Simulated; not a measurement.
# Si: how well the lattice conducts heat

Si in the cubic space group Fd3̄m, with a = 5.402 Å. LDA force constants from the program, at the computed lattice constants; third-order terms from a 3 × 3 × 3 supercell, between atoms up to 4.0 Å apart, 19 × 19 × 19 phonon wavevectors.

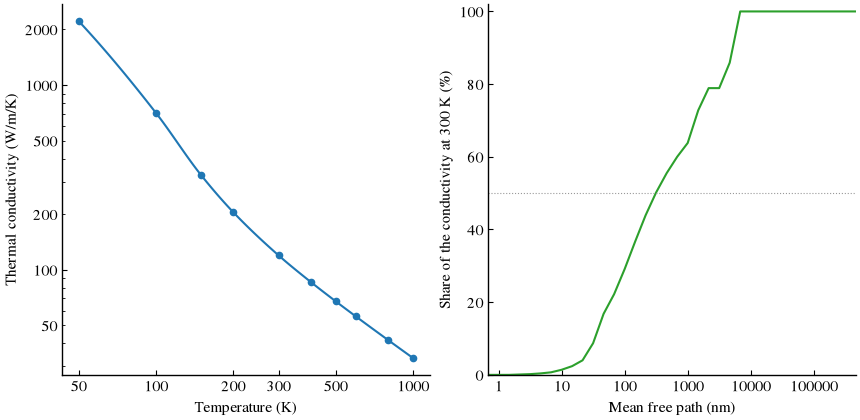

At 300 K the lattice conducts 120 W/m/K. From 300 K up the conductivity falls as T to the power −1.06, close to the 1/T that scattering between three phonons gives. In the relaxation-time approximation half of the heat at 300 K is carried by phonons with mean free paths under 310 nm. A film or grain of 300 nm would therefore conduct clearly worse than the bulk. Steps at the longest paths come from the finite mesh of wavevectors. Three-phonon scattering and scattering by natural isotopes are included, solved beyond the relaxation-time approximation. Four-phonon processes, which would lower the values, aren't included, nor are surfaces and defects, which limit real samples at low temperature.

The crystal structure behind this run, an ordinary form of Si, was measured under non-ambient conditions.

Run time: 46 min on 8 threads of Arm Neoverse V1, shared host (finite-displacement phonons and thermal conductivity, LDA, Si, 2 atoms in the unit cell, k-mesh 12×12×12, cutoff 420 eV, q-mesh 6×6×6, third-order supercell 3×3×3, dense mesh 19×19×19).
